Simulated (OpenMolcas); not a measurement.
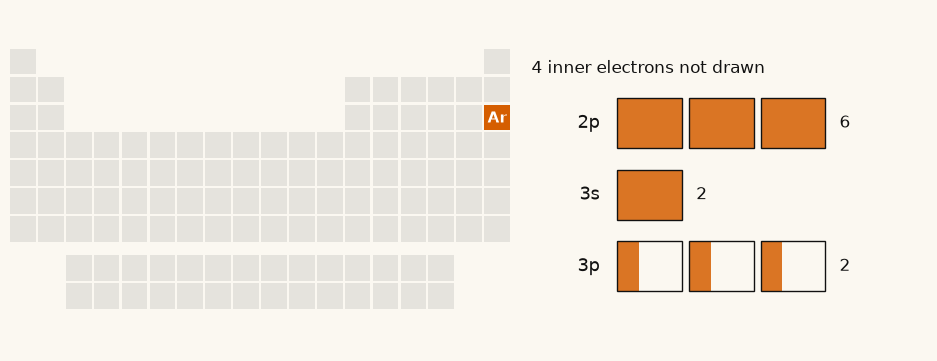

**Figure 1.** Left, the place of argon in the periodic table; right, the outer shells of the leading configuration of the lowest level: a box for each of the 2l + 1 orbitals, shaded by the share of the shell that is filled, with the electron count at the right.

## Run report: Ar⁴⁺, multiconfigurational calculation

- system: Ar⁴⁺.
- method: state-averaged XMS-CASPT2, IPEA shift 0, imaginary shift 0.1 hartree, closed shells 2s 2p 3s correlated, active space 2 electrons in the shell 3p, basis ANO-R1, X2C scalar Hamiltonian, spin-orbit coupling by RASSI with atomic mean-field integrals (OpenMolcas)

**Input file**
```
&GATEWAY
Coord
1

Ar 0.0 0.0 0.0
Basis=ANO-R1
Group=XYZ
NoMove
AngMom=0.0 0.0 0.0
AMFI
&SEWARD
&RASSCF
FileOrb=start.orb
Symmetry=1
Spin=3
nActEl=2 0 0
Inactive=3 3
Ras2=0 3
CIRoot=3 3 1
SDav=3
CIMx=300
Iter=120 100
PrWF=0.3
OrbListing=Nothing
MaxOrb=0
Atom
>>> COPY $Project.JobIph JOB001
&RASSCF
FileOrb=start.orb
Symmetry=1
Spin=1
nActEl=2 0 0
Inactive=3 3
Ras2=0 3
CIRoot=6 6 1
SDav=6
CIMx=300
Iter=120 100
PrWF=0.3
OrbListing=Nothing
MaxOrb=0
Atom
>>> COPY $Project.JobIph JOB002
&RASSI
NrOfJobIphs=2 3 6
1 2 3
1 2 3 4 5 6
IphNames
JOB001
JOB002
EJob
SpinOrbit
DIPRint=1.0
SOCoupling=1000.0
Subsets=2
MEES
Property=10
'ANGMOM' 1 'ANGMOM' 2 'ANGMOM' 3 'MLTPL  1' 1 'MLTPL  1' 2 'MLTPL  1' 3
'AMFI' 1 'AMFI' 2 'AMFI' 3 'MLTPL  2' 6
SOProperty=3
'ANGMOM' 1 'ANGMOM' 2 'ANGMOM' 3
>>> COPY JOB001 $Project.JobIph
&CASPT2
XMultistate=3 1 2 3
Frozen=1 0
IPEA=0.0
Imaginary=0.1
MaxIter=60
WThr=0.0 0.3 0.05
PrWF=0.5
NoMix
>>> COPY JOB002 $Project.JobIph
&CASPT2
XMultistate=6 1 2 3 4 5 6
Frozen=1 0
IPEA=0.0
Imaginary=0.1
MaxIter=60
WThr=0.0 0.3 0.05
PrWF=0.5
NoMix
```

The file start.orb holds starting orbitals from an earlier step. A driver script formed the levels outside the program, from RASSI's spin-orbit matrix and the CASPT2 energies (for multi-state variants, the effective Hamiltonian), averaged over the components of each term or state. The log and the time are those of the CASPT2 step.

Hardware: 1 CPU thread, shared host.

**The program's output (extracts)**
```
--- CASPT2 ---
Orbital specifications:
      -----------------------

      Symmetry species                           1   2
                                                ag  au
      Frozen orbitals                            1   0
      Inactive orbitals                          2   3
      Active orbitals                            0   3
      Secondary orbitals                         6   3
      Deleted orbitals                           0   0
      Number of basis functions                  9   9
Type of calculation                        XMS-CASPT2
      Fock operator                              state-average
      IPEA shift                                 0.00
      Real shift                                 0.00
      Imaginary shift                            0.10
      The input orbitals will be transformed to quasi-canonical
      The input states will be rotated to diagonalize the Fock operator
Reference energy:        -523.4690854076
      E2 (Non-variational):      -0.0828970902
      Shift correction:          -0.0001611914
      E2 (Variational):          -0.0830582815
      Total energy:            -523.5521436891
      Residual norm:              0.0000002632
      Reference weight:           0.96654
      Contributions to the CASPT2 correlation energy
      Active & Virtual Only:         -0.0084030897
      One Inactive Excited:          -0.0507721477
      Two Inactive Excited:          -0.0237218527
Reference energy:        -523.4690854076
      E2 (Non-variational):      -0.0828970902
      Shift correction:          -0.0001611914
      E2 (Variational):          -0.0830582815
      Total energy:            -523.5521436891
      Residual norm:              0.0000002632
      Reference weight:           0.96654
      Contributions to the CASPT2 correlation energy
      Active & Virtual Only:         -0.0084030897
      One Inactive Excited:          -0.0507721477
      Two Inactive Excited:          -0.0237218527
::    XMS-CASPT2 Root  1     Total energy:   -523.55214369
::    XMS-CASPT2 Root  2     Total energy:   -523.55214369
::    XMS-CASPT2 Root  3     Total energy:   -523.55214369
--- CASPT2 ---
Orbital specifications:
      -----------------------

      Symmetry species                           1   2
                                                ag  au
      Frozen orbitals                            1   0
      Inactive orbitals                          2   3
      Active orbitals                            0   3
      Secondary orbitals                         6   3
      Deleted orbitals                           0   0
      Number of basis functions                  9   9
Type of calculation                        XMS-CASPT2
      Fock operator                              state-average
      IPEA shift                                 0.00
      Real shift                                 0.00
      Imaginary shift                            0.10
      The input orbitals will be transformed to quasi-canonical
      The input states will be rotated to diagonalize the Fock operator
Reference energy:        -523.3870465836
      E2 (Non-variational):      -0.0886896821
      Shift correction:          -0.0001732209
      E2 (Variational):          -0.0888629030
      Total energy:            -523.4759094865
      Residual norm:              0.0000000729
      Reference weight:           0.96414
      Contributions to the CASPT2 correlation energy
      Active & Virtual Only:         -0.0111598509
      One Inactive Excited:          -0.0516662560
      Two Inactive Excited:          -0.0258635751
Reference energy:        -523.3870465836
      E2 (Non-variational):      -0.0880133396
      Shift correction:          -0.0001716001
      E2 (Variational):          -0.0881849398
      Total energy:            -523.4752315233
      Residual norm:              0.0000000967
      Reference weight:           0.96444
      Contributions to the CASPT2 correlation energy
      Active & Virtual Only:         -0.0097033701
      One Inactive Excited:          -0.0540679827
      Two Inactive Excited:          -0.0242419868
::    XMS-CASPT2 Root  1     Total energy:   -523.47511310
::    XMS-CASPT2 Root  2     Total energy:   -523.47510717
::    XMS-CASPT2 Root  3     Total energy:   -523.47510523
::    XMS-CASPT2 Root  4     Total energy:   -523.47510242
::    XMS-CASPT2 Root  5     Total energy:   -523.47508961
::    XMS-CASPT2 Root  6     Total energy:   -523.36718750
```

**Spin-orbit levels, grouped by J and assigned**

| Configuration | Level | E (eV) | LS purity (%) | Landé g |
| --- | --- | --- | --- | --- |
| 3p² | ³P₀ | 0 | 100 | – |
| 3p² | ³P₁ | 0.09589 | 100 | 1.501 |
| 3p² | ³P₂ | 0.2588 | 100 | 1.499 |
| 3p² | ¹D₂ | 2.284 | 100 | 1.002 |
| 3p² | ¹S₀ | 5.225 | 100 | – |

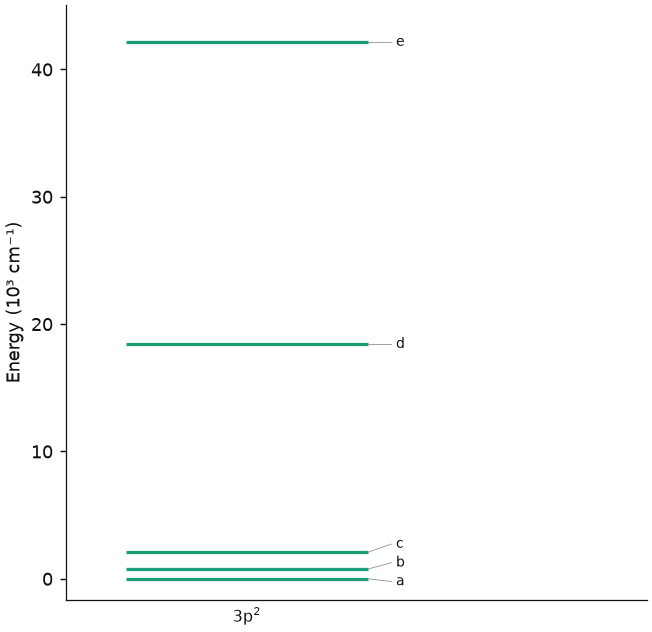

**Figure 2.** The lowest computed levels of Ar⁴⁺, 5 of them lettered. a: 3p² ³P₀ at 0; b: 3p² ³P₁ at 773 cm⁻¹; c: 3p² ³P₂ at 2,090 cm⁻¹; d: 3p² ¹D₂ at 18,400 cm⁻¹; e: 3p² ¹S₀ at 42,100 cm⁻¹.

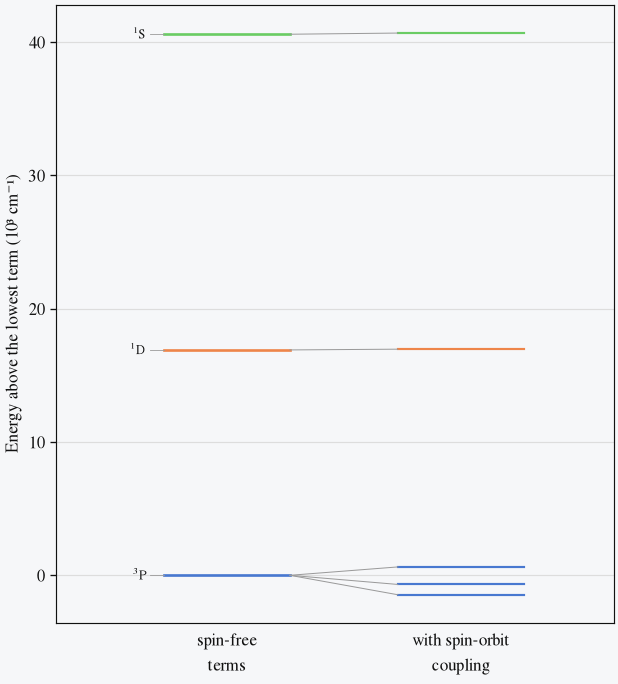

**Figure 3.** Terms of Ar⁴⁺ without and with spin-orbit coupling; the J values are left off. ³P (at 0) splits over 2,090 cm⁻¹ into J = 0, 1, 2 from the bottom up (normal); ¹D (at 16,900 cm⁻¹) gives the one level J = 2; ¹S (at 40,600 cm⁻¹) gives the one level J = 0. The ground level lies 1,460 cm⁻¹ below the lowest term.

**Key numbers**

- outcome: converged
- lowest level: 3p² ³P₀
- first excited level: 3p² ³P₁, 773 cm⁻¹ (measured: 763)
- energy of the lowest spin-free term: −523.55214 hartree
- energy of the lowest spin-orbit level: −523.55879 hartree
- CASPT2 correlation energy: −0.0831 hartree
- largest spread among components of a term: 5.2 cm⁻¹
- lowest reference weight: 0.960
- wall time: 0.78 s

**Remarks**

Limits: small basis contracted for the neutral atom, rough for a high charge; closed s shell leaves the highest p terms too high; only configurations of the active space are included.
